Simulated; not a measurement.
**Preparing SiC (P6_3mc) as a host crystal**

Aim: the runs on the perfect crystal SiC (P6_3mc) that a defect calculation needs first.

Program: an electronic-structure code. Level of theory: plane-wave PAW DFT, r2SCAN; relaxation of the host's cell and atoms, in the first sound run; inputs show where later runs differ. Results are calculated unless marked as measured.

## 1. Set-up

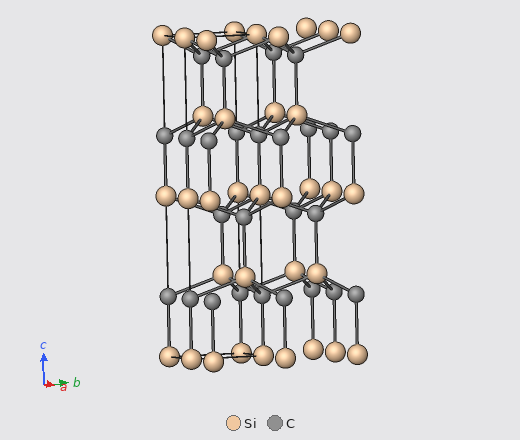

The cell as given, slightly off an axis (silicon light orange, carbon grey). 2×2×1 cells are drawn. Bonds to atoms that aren't drawn are left out. Some periodic images of atoms are drawn too.

## 2. Host cell relaxation

Cell and atoms are relaxed together, until forces and stress fall under their thresholds.

cell/input.yaml

```yaml
crystal:
  lattice:
    - [3.073, 0.0, 0.0]
    - [-1.5365, 2.661296, 0.0]
    - [0.0, 0.0, 10.053]
  atoms:
    - { symbol: Si, position: [0.0, 0.0, 0.5] }
    - { symbol: Si, position: [0.33333333, 0.66666667, 0.25] }
    - { symbol: Si, position: [0.66666667, 0.33333333, 0.75] }
    - { symbol: Si, position: [0.0, 0.0, 0.99998] }
    - { symbol: C, position: [0.0, 0.0, 0.1875] }
    - { symbol: C, position: [0.0, 0.0, 0.6875] }
    - { symbol: C, position: [0.33333333, 0.66666667, 0.4375] }
    - { symbol: C, position: [0.66666667, 0.33333333, 0.9375] }
basis:
  ecutwfc: 500
  xc_grid: 2
hamiltonian:
  xc: r2scan
kpoints:
  mp_grid: { grid: [10, 10, 3] }
scf:
  occupations: { method: fixed }
  max_iter: 100
relax:
  f_tol: 0.005
  max_steps: 60
  cell: {}
output:
  forces: true
  stress: true
checkpoint:
  write: "../cell.run"
  compress: false
  write_wavefunctions: false
  write_every: 100000
```

Command:

```console
$ dft run input.yaml --threads 4 --pin off --max-ram 9420MiB --backend cpu --events-out ev --progress --plain --runs-dir out
```

Numbers of over 12 decimals in the logs are rounded to 6 here.

Output:

```text
[... repeated set-up lines and file paths are left out, and long positions are rounded to six places ...]
Warning: at least one further symmetry operation maps every atom of the structure, as the run holds it, onto an atom to within 2.00e-5 (fractional), and is not used: to satisfy it, and what else the atoms miss by up to 2.00e-5, twice [...]
Engine: dft, aarch64-unknown-linux-gnu
Pseudopotentials: kind: paw
Pseudopotential: Si, paw, valence charge 4, recommended cutoff 500 eV (meta_gga), Si.paw
Pseudopotential: C, paw, valence charge 4, recommended cutoff 500 eV (meta_gga), C.paw
Functional definition: r2SCAN
  parameter k0 = 0.174
  parameter k1 = 0.065
  parameter a1 = 4.9479
  exchange = r2scan_x(k0 = k0, k1 = k1, a1 = a1)
  correlation = r2scan_c
Crystal: 8 atoms, lattice volume = 82.215 Å³
Basis set: ecut = 500 eV, 2137 PW (Γ), exchange–correlation on 48×48×150 points (8 copies of the dense FFT grid, shifted against one another)
Bands: 24, of which v1, the nominal top of the filled ones, is band 16 counted from 1 (15 counted from 0)
Symmetry: 6 space group operations
Space group: P3m1 (ITA 156), of the structure as read, at distance tolerance 4.3e-5 Å
k-points: 36 of 300 (time reversal used)
Non-local potential: Si, projectors of the file, l = 0: 2, l = 1: 2, l = 2: 2
Non-local potential: C, projectors of the file, l = 0: 2, l = 1: 2, l = 2: 1
PAW form: soft (Blöchl's): semilocal exchange-correlation on the pseudo side does not see the compensation charge
PAW frozen core: Si, regenerated for the run's functional (the file was generated under x = pbe(κ = 0.804, μ = 0.219515), c = pbe(β = 0.066725))
PAW frozen core: C, regenerated for the run's functional (the file was generated under x = pbe(κ = 0.804, μ = 0.219515), c = pbe(β = 0.066725))
PAW one-centre angular grid: Si, 302 points (default); XC on 160 Gauss nodes
PAW one-centre angular grid: C, 302 points (default); XC on 239 of its mesh's 2573 points in the sphere
Initial density: superposition of atomic densities (neutral atoms: chi_scale 0, normalization atom), corrected by the library's trained network
Initial wavefunctions: pseudopotential atomic-orbital guess
Functional: x = r2scan, c = r2scan; τ floored in thin density (d = 2e-4 eV/Å³)
SCF iter   1: F=—  HF=-3565.153120 eV  |F-HF|=—  |Δ(HF+E_count)|=         —  Δρ=5.84e-3  dr2=1.88e-2  dr2_τ=7.90e-1  ethr=1.77e-3  ⟨swp⟩=4.7  Hψ=3973  notcnv=0  defer=209
preconditioner: auto → none  [insulator: Δε(μ)=2.533 eV  Ē_g=12.841 eV  n_scr=6 (ndim 8)  ℏωp=23.2 eV  f_vac=0.000  ε∞_Penn≈4.3]
SCF iter   2: F=—  HF=-3565.333008 eV  |F-HF|=—  |Δ(HF+E_count)|=   1.80e-1  Δρ=4.05e-3  dr2=7.30e-3  dr2_τ=1.45e-4  ethr=5.86e-5  ⟨swp⟩=3.0  Hψ=1874  notcnv=0  defer=216
SCF iter   3: F=—  HF=-3565.333135 eV  |F-HF|=—  |Δ(HF+E_count)|=   1.27e-4  Δρ=1.37e-3  dr2=1.91e-3  dr2_τ=9.63e-5  ethr=2.28e-5  ⟨swp⟩=2.0  Hψ=1380  notcnv=0  defer=180
automatic band count: iteration 3 solves 23 bands in place of 24: the levels show a gap, and the empty bands left out lie too high to hold charge; the band table lists the bands solved (type scf.n_extra_bands for more)
SCF iter   4: F=—  HF=-3565.332926 eV  |F-HF|=—  |Δ(HF+E_count)|=   2.09e-4  Δρ=3.89e-4  dr2=1.56e-4  dr2_τ=2.13e-5  ethr=5.96e-6  ⟨swp⟩=2.1  Hψ=1325  notcnv=0  defer=180
SCF iter   5: F=—  HF=-3565.332909 eV  |F-HF|=—  |Δ(HF+E_count)|=   1.71e-5  Δρ=9.21e-5  dr2=1.48e-5  dr2_τ=5.34e-7  ethr=4.87e-7  ⟨swp⟩=2.2  Hψ=1195  notcnv=0  defer=132
SCF iter   6: F=—  HF=-3565.332900 eV  |F-HF|=—  |Δ(HF+E_count)|=   8.99e-6  Δρ=5.53e-5  dr2=4.46e-6  dr2_τ=1.35e-7  ethr=4.64e-8  ⟨swp⟩=2.2  Hψ=1165  notcnv=0  defer=74
SCF iter   7: F=—  HF=-3565.332900 eV  |F-HF|=—  |Δ(HF+E_count)|=   2.44e-7  Δρ=3.22e-5  dr2=9.95e-7  dr2_τ=1.37e-8  ethr=1.39e-8  ⟨swp⟩=2.2  Hψ=978  notcnv=0  defer=74
SCF iter   8: F=—  HF=-3565.332900 eV  |F-HF|=—  |Δ(HF+E_count)|=   8.14e-8  Δρ=1.50e-5  dr2=1.50e-7  dr2_τ=1.74e-9  ethr=3.11e-9  ⟨swp⟩=2.7  Hψ=1125  notcnv=0  defer=74
SCF iter   9: F=-3565.332900 eV  HF=-3565.332900 eV  |F-HF|=3.23e-9  |Δ(HF+E_count)|=   3.90e-8  Δρ=4.43e-6  dr2=1.07e-8  dr2_τ=1.68e-10  ethr=3.13e-10  ⟨swp⟩=4.7  Hψ=2768  notcnv=0
SCF 1 converged in 9 iterations: F = -3565.332900 eV  dr2 = 1.07e-8
  greatest PAW one-centre occupation: 0.660 electrons in one spin orbital (limit 2), on the C atom at site 7 (counted from 0), in its partial waves of l = 0
relax step   1: F+E_penalty+E_count = -3565.33290007 eV  Δ(F+E_penalty+E_count) = +0.000e0 eV  max|allowed force component| = 1.608e-1 eV/Å  Δτ_max = 0.0000 Å  P = +1.223 GPa  Ω = 82.215 Å³  (9 SCF iters, dr2 threshold 1.00e-7 eV, accepted)
[... the SCF cycles and remarks between the steps are left out from here to the last step ...]
relax step   2: F+E_penalty+E_count = -3565.33501448 eV  Δ(F+E_penalty+E_count) = -2.114e-3 eV  max|allowed force component| = 7.328e-2 eV/Å  Δτ_max = 0.0025 Å  P = +0.548 GPa  Ω = 82.455 Å³  energy of the carried Pulay correction = -3.119e-5 eV  (5 SCF iters, dr2 threshold 8.00e-7 eV, accepted)
relax step   3: F+E_penalty+E_count = -3565.33555643 eV  Δ(F+E_penalty+E_count) = -5.419e-4 eV  max|allowed force component| = 1.635e-2 eV/Å  Δτ_max = 0.0023 Å  P = +0.002 GPa  Ω = 82.653 Å³  energy of the carried Pulay correction = -5.688e-5 eV  (5 SCF iters, dr2 threshold 8.00e-7 eV, accepted)
relax step   4: F+E_penalty+E_count = -3565.33557539 eV  Δ(F+E_penalty+E_count) = -1.895e-5 eV  max|allowed force component| = 6.911e-4 eV/Å  Δτ_max = 0.0005 Å  P = +0.001 GPa  Ω = 82.654 Å³  energy of the carried Pulay correction = -5.699e-5 eV  (5 SCF iters, dr2 threshold 1.67e-8 eV, accepted)
Initial wavefunctions: pseudopotential atomic-orbital guess (no wavefunctions were taken with the density)
iter 1 solved again at ethr=6.00e-8 eV; its pass at ethr=3.10e-3 eV (dr2=1.92e-5 eV) is discarded
SCF iter   1: F=—  HF=-3565.335631 eV  |F-HF|=—  |Δ(HF+E_count)|=         —  Δρ=6.01e-6  dr2=5.87e-9  dr2_τ=4.64e-9  ethr=6.00e-8  ⟨swp⟩=3.7  Hψ=6314  notcnv=0  defer=216
SCF iter   2: F=—  HF=-3565.335629 eV  |F-HF|=—  |Δ(HF+E_count)|=   2.03e-6  Δρ=2.96e-6  dr2=1.76e-9  dr2_τ=3.89e-10  ethr=1.83e-11  ⟨swp⟩=2.9  Hψ=1668  notcnv=0  defer=204
SCF iter   3: F=—  HF=-3565.335629 eV  |F-HF|=—  |Δ(HF+E_count)|=   5.55e-9  Δρ=1.26e-6  dr2=2.16e-9  dr2_τ=1.13e-10  ethr=5.51e-12  ⟨swp⟩=2.1  Hψ=1327  notcnv=0  defer=204
SCF iter   4: F=—  HF=-3565.335629 eV  |F-HF|=—  |Δ(HF+E_count)|=  4.92e-10  Δρ=3.67e-7  dr2=1.74e-10  dr2_τ=1.67e-11  ethr=5.51e-12  ⟨swp⟩=2.4  Hψ=1133  notcnv=0  defer=204
SCF iter   5: F=-3565.335629 eV  HF=-3565.335629 eV  |F-HF|=2.73e-12  |Δ(HF+E_count)|=  1.09e-11  Δρ=1.27e-7  dr2=6.66e-12  dr2_τ=5.98e-13  ethr=1.00e-12  ⟨swp⟩=4.9  Hψ=2875  notcnv=0
SCF 5 converged in 5 iterations: F = -3565.335629 eV  dr2 = 6.66e-12
relax step   5: F+E_penalty+E_count = -3565.33562900 eV  Δ(F+E_penalty+E_count) = -5.362e-5 eV  max|allowed force component| = 7.554e-4 eV/Å  Δτ_max = 0.0000 Å  P = -0.000 GPa  Ω = 82.654 Å³  stress off target by 5.13e-4 GPa  SCF on the basis re-selected at this cell (its energy is not comparable with the rows above)  (5 SCF iters)
basis re-selected at this cell: Δ(F+E_penalty+E_count) = -5.362e-5 eV, ΔP = -0.001 GPa vs the last step (what re-selecting the basis moved, of the pressure what is left beyond the Pulay correction that the steps carried, after the strain that the cell walked [...]
SCF converged after 5 iterations
Free energy (F): -3565.335629 eV
Harris-Foulkes:  -3565.335629 eV  (|F-HF|=2.73e-12)
Internal energy: -3565.335629 eV  (E = F + TS)
E sigma→0 (E₀):  -3565.335629 eV
Fermi energy:    9.449180 eV
--- Per-component energies (eV) ---
  E_band       = 102.317660
  E_kinetic    = 544.270859
  E_local      = -415.845173  (includes V_loc(G=0)·N_el)
  E_nonlocal   = 201.435392
  E_hartree    = 130.698198
  E_xc         = -405.501490
  E_vxc        = -474.664095  (∫ρ·V_xc dr)
  E_paw        = -2481.156822  (= ΣΔE_a)
  E_vpaw       = -36.559262  (= ΣTr[D̂ρ^β])
  E_aug_tail   = 0.000033  (compensation charges beyond the density's cutoff)
  E_vtau       = 22.283537  (kinetic-family band-sum trace: ∫τ·v_τ [+ j·A + Jᵃ·Aᵃ] dr)
  E_ewald      = -1138.831800
  E_core_change = -0.404827  (= ΣΔE_core)
  E_smearing   = -0.000000  (= −TS)
  E_closure    = -0.000000  (closes the sum)
  Σ components = -3565.335629   (vs F -3565.335629, Δ=0.00e0)
--- Forces (eV/Å), atoms counted from 1 ---
  atom   1  Si     0.00000000     0.00000000     0.00085926
  atom   2  Si     0.00000000    -0.00000000    -0.00024678
  atom   3  Si     0.00000000     0.00000000    -0.00020566
  atom   4  Si     0.00000000    -0.00000000    -0.00001903
  atom   5  C     -0.00000000     0.00000000     0.00042735
  atom   6  C      0.00000000    -0.00000000    -0.00053723
  atom   7  C     -0.00000000    -0.00000000    -0.00011416
  atom   8  C      0.00000000     0.00000000     0.00066717
  max |Σ_I F_I| component: 8.31e-4 eV/Å
--- Stress (GPa, compression-positive) ---
       -0.000513      -0.000000       0.000000
       -0.000000      -0.000513       0.000000
        0.000000       0.000000      -0.000202
  P = ⅓ Tr σ = -0.0004 GPa (-0.004 kbar)
--- Relaxed structure (4 steps of the walk, 4 accepted, 1 SCFs on fresh bases) ---
  F+E_penalty+E_count = -3565.33562900 eV   max|allowed force component| = 7.554e-4 eV/Å   (the final SCF, on the basis selected at the relaxed cell)
  cell:  # Å, volume = 82.6538 Å³
    - [3.077601, 0.0, 8.711391215631174e-19]
    - [-1.538800, 2.665281, -4.355695607815587e-19]
    - [2.8498410990521098e-18, 0, 10.076452]
  atoms:
    - { symbol: Si, position: [0, 0, 0.499848] }
    - { symbol: Si, position: [0.333333, 0.666667, 0.249913] }
    - { symbol: Si, position: [0.666667, 0.333333, 0.749914] }
    - { symbol: Si, position: [0, 0, 0.999848] }
    - { symbol: C, position: [0, 0, 0.187280] }
    - { symbol: C, position: [0, 0, 0.687283] }
    - { symbol: C, position: [0.333333, 0.666667, 0.437948] }
    - { symbol: C, position: [0.666667, 0.333333, 0.937946] }
```

Elapsed: 12 s, on 4 threads of Arm Neoverse V1, shared host; peak memory 0.42 GiB.

Step by step:

```
step  energy less that of the first step (eV)  largest force component (eV/Å)  pressure (GPa)  volume (Å³)
   1                                   0.0000                          0.1608            1.22        82.22
   2                                  -0.0021                          0.0733            0.55        82.45
   3                                  -0.0027                          0.0163            0.00        82.65
   4                                  -0.0027                          0.0007            0.00        82.65
  5*                                  -0.0027                          0.0008            0.00        82.65
```

Relaxation steps marked * repeat the geometry before them on a plane-wave basis chosen anew for their cell, so energy and pressure can jump there.

The run keeps the 6 symmetry operations that it works with, so distortions that break them were not tested.

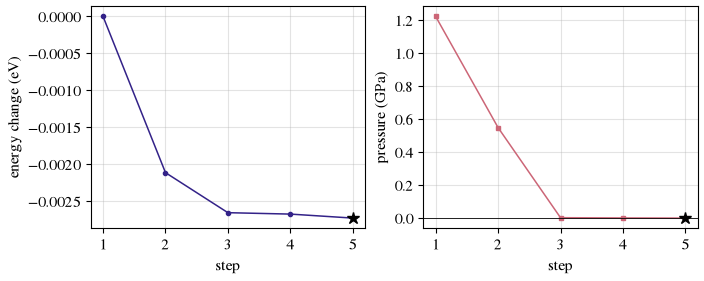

Energy and pressure along the relaxation. Stars mark steps on a basis chosen anew.

```
conventional cell, symmetrised  before   after  change
                         a (Å)   3.073   3.078  +0.1 %
                         b (Å)   3.073   3.078  +0.1 %
                         c (Å)  10.053  10.076  +0.2 %
              volume (Å³/atom)   10.28   10.33  +0.5 %
```

This step gave:

| Property | Result |
| --- | --- |
| pressure | -4.10e-4 GPa |

The relaxation ends with a largest force component of 7.6e-4 eV/Å and a pressure of 0.00 GPa.

## 3. Dielectric tensors of the host

The response to a uniform electric field gives the electronic dielectric tensor.

This step: plane-wave PAW DFPT, PBEsol; dielectric tensors, Born charges and zone-centre modes of the host.

eps/input.yaml

```yaml
crystal:
  lattice:
    - [3.0776008412, 0.0, 0.0]
    - [-1.5388004206, 2.6652805112, 0.0]
    - [0.0, 0.0, 10.0764523318]
  atoms:
    - { symbol: Si, position: [0.0, 0.0, 0.4998480213] }
    - { symbol: Si, position: [0.3333333333, 0.6666666667, 0.2499134614] }
    - { symbol: Si, position: [0.6666666667, 0.3333333333, 0.7499140031] }
    - { symbol: Si, position: [0.0, 0.0, 0.9998483928] }
    - { symbol: C, position: [0.0, 0.0, 0.18727964] }
    - { symbol: C, position: [0.0, 0.0, 0.6872828579] }
    - { symbol: C, position: [0.3333333333, 0.6666666667, 0.4379478862] }
    - { symbol: C, position: [0.6666666667, 0.3333333333, 0.9379457373] }
basis:
  ecutwfc: 420
hamiltonian:
  xc: pbesol
kpoints:
  mp_grid: { grid: [9, 9, 3] }
scf:
  occupations: { method: fixed }
  max_iter: 100
phonons:
  method: dfpt
  dielectric: true
  rigid_motions: translations
```

Output:

```text
[...]
Warning: the atoms were moved onto the symmetric positions of the space group found under crystal.symmetry.tolerance 1.0e-5 (fractional; [...]
[...]
Crystal: 8 atoms, lattice volume = 82.654 Å³
Basis set: ecut = 420 eV, 1605 PW (Γ), exchange–correlation on 48×48×144 points (8 copies of the dense FFT grid, shifted against one another)
Bands: 24, of which v1, the nominal top of the filled ones, is band 16 counted from 1 (15 counted from 0)
Symmetry: 12 space group operations
k-points: 70 of 243 (irreducible under 2 space group operations, time reversal used)
[...]
SCF iter   1: F=—  HF=-3474.856691 eV  |F-HF|=—  |Δ(HF+E_count)|=         —  Δρ=8.60e-3  dr2=7.44e-2  ethr=1.77e-3  ⟨swp⟩=4.3  Hψ=7550  notcnv=0  defer=401
[...]
SCF iter   9: F=-3474.835119 eV  HF=-3474.835119 eV  |F-HF|=0.00e0  |Δ(HF+E_count)|=  5.44e-10  Δρ=1.35e-7  dr2=1.40e-11  ethr=1.00e-12  ⟨swp⟩=11.8  Hψ=12063  notcnv=0
SCF 1 converged in 9 iterations: F = -3474.835119 eV  dr2 = 1.40e-11
[...]
NSCF: frozen V_eff on 6 k-points
DFPT response loops at Γ: preconditioner auto → Resta (q_TF=auto, 2.329 Å⁻¹)  ε∞=5.2 (no band partly filled); β = 1.00, the filter's whole step (`scf.mixing.beta` (0.50) is not read by the response loops at its default; [...]
── the response to a field inside a basis, on 10×10×4 k-points: an SCF that follows is theirs, and a resumed run solves both again ──
Bands: 17, of which v1, the nominal top of the filled ones, is band 16 counted from 1 (15 counted from 0)
k-points: 60 of 400 (irreducible under 4 space group operations, time reversal used)
[...]
Eigensolver: Dense (60 Hₖ)
SCF iter   1: F=—  HF=-3474.822363 eV  |F-HF|=—  |Δ(HF+E_count)|=         —  Δρ=2.00e-4  dr2=8.06e-6  ethr=1.00e-1
[...]
SCF iter   3: F=-3474.822366 eV  HF=-3474.822366 eV  |F-HF|=1.58e-8  |Δ(HF+E_count)|=   9.55e-7  Δρ=4.54e-6  dr2=2.44e-8  ethr=5.66e-9
SCF 1 converged in 3 iterations: F = -3474.822366 eV  dr2 = 2.44e-8
[...]
SCF converged after 9 iterations
Free energy (F): -3474.835119 eV
[...]
Internal energy: -3474.835119 eV  (E = F + TS)
E sigma→0 (E₀):  -3474.835119 eV
Fermi energy:    9.503018 eV
[...]
--- Band table (eV; the first three rows and the last of 70) ---
[...]
[... further k-points left out ...]
--- Phonons (Γ-DFPT): 8 representative perturbations + reference, on 70 of 243 k-points (Σ response iterations 25) ---
  k mesh reduced under 2 symmetry operations, with k and −k counted as one. Each operation leaves every solved perturbation unchanged. A smaller set is not considered because the run solves the response to a homogeneous field
  ASR residual: 3.655e-5 → 0.000e0 eV/Å²; symmetrization residual: 2.969e-6 eV/Å²
  ASR residual per site (eV/Å²): 3.66e-5 3.28e-5 3.28e-5 3.66e-5 2.23e-5 2.23e-5 2.81e-5 2.81e-5
  Γ frequencies (cm⁻¹): 0.00 0.00 0.00 188.43 188.43 196.31 196.31 253.92 253.92 394.06 402.16 598.84 761.71 761.71 769.64 769.64 773.52 777.71 777.71 788.80 788.80 824.82 898.48 907.62
  ε∞ (high-frequency dielectric tensor):
        7.087887     0.000000     0.000000
        0.000000     7.087887     0.000000
       -0.000000    -0.000000     7.404707
  ε⁰ (static dielectric tensor: ions relaxed, cell fixed):
       10.398921    -0.000000    -0.000000
       -0.000000    10.398921     0.000000
       -0.000000     0.000000    11.106537
  ε⁰ − ε∞ (ionic part):
        3.311034    -0.000000    -0.000000
       -0.000000     3.311034     0.000000
       -0.000000     0.000000     3.701830
  softest optical mode at Γ: 188.43 cm⁻¹; the repairs (sum rule, projections) moved no ω² at Γ by more than (1.50 cm⁻¹)²
  Born effective charges Z* (e; rows j = field, columns β = displacement):
    site 0:
         2.70184    0.00000   -0.00000
        -0.00000    2.70184   -0.00000
        -0.00000   -0.00000    2.93676
    site 1:
         2.69313    0.00000   -0.00000
         0.00000    2.69313   -0.00000
         0.00000   -0.00000    2.65356
    site 2:
         2.69313    0.00000    0.00000
        -0.00000    2.69313    0.00000
         0.00000    0.00000    2.65356
    site 3:
         2.70184   -0.00000    0.00000
         0.00000    2.70184    0.00000
         0.00000   -0.00000    2.93676
    site 4:
        -2.67514   -0.00000    0.00000
        -0.00000   -2.67514    0.00000
         0.00000    0.00000   -2.83207
    site 5:
        -2.67514    0.00000   -0.00000
         0.00000   -2.67514    0.00000
        -0.00000    0.00000   -2.83207
    site 6:
        -2.71983    0.00000    0.00000
        -0.00000   -2.71983    0.00000
         0.00000   -0.00000   -2.75824
    site 7:
        -2.71983   -0.00000   -0.00000
         0.00000   -2.71983   -0.00000
        -0.00000   -0.00000   -2.75824
  Z* charge neutrality: 1.058e-2 e pre-enforcement
  solved inside a basis spanned on kpoints, on 10×10×4 k-points, its susceptibility summed on 14×14×4: ε∞ is read to err by 3.0e-2, Z* by 1.7e-2 e (field_mesh: kpoints solves on kpoints); Z* is corrected for what the basis lacks
  optical modes at Γ without the LO–TO term, one row a degenerate level:
      ω (cm⁻¹)  modes    IR ((D/Å)²/amu)
        188.43      2             0.0000
        196.31      2             0.0000
        253.92      2             0.0033
        394.06      1             0.0000
        402.16      1             0.0000
        598.84      1             0.1629
        761.71      2             0.0687
[...]
optical modes at Γ + LO–TO along q̂ = [1.0000, 0.0000, 0.0000]:
      ω (cm⁻¹)  modes    IR ((D/Å)²/amu)
[...]
optical modes at Γ + LO–TO along q̂ = [0.0000, 1.0000, 0.0000]:
      ω (cm⁻¹)  modes    IR ((D/Å)²/amu)
[...]
optical modes at Γ + LO–TO along q̂ = [0.0000, 0.0000, 1.0000]:
      ω (cm⁻¹)  modes    IR ((D/Å)²/amu)
[...]
253.92      2             0.0033
        394.06      1             0.0000
        402.16      1             0.0000
        599.05      1             0.0323
        761.71      2             0.0687
        769.64      2             0.0000
        777.71      2             0.0000
        788.80      2           159.5668
        824.49      1             0.0590
        898.48      1             0.0000
        907.62      1             0.0000
        947.39      1            85.6853
```

Elapsed: 58 s, on 4 threads; peak memory 0.9 GiB; 3.7 min of CPU time.

Electronic dielectric tensor:

```
7.09 0.00 0.00
0.00 7.09 0.00
0.00 0.00 7.40
```

Static dielectric tensor:

```
10.40  0.00  0.00
 0.00 10.40  0.00
 0.00  0.00 11.11
```

The principal values of the electronic dielectric tensor are 7.09, 7.09 and 7.40. The principal values of the static dielectric tensor are 10.40, 10.40 and 11.11.

[end of part 1 of 3]

[Logs are printed without paths, hosts, clocks, repeated set-up lines and the standing remarks that a program may print on its own settings, such as how far it seeks lower states.]

[Hosts, paths, dates, database ids (printed as entryN), source tags and the programs' standing remarks are cut or masked in the printed files.]

[Runs of the host that timed out are not shown.]

[For some hosts the program warned that the k-mesh of the response run may be too coarse for force constants and the static dielectric constant; such warnings are not always shown.]
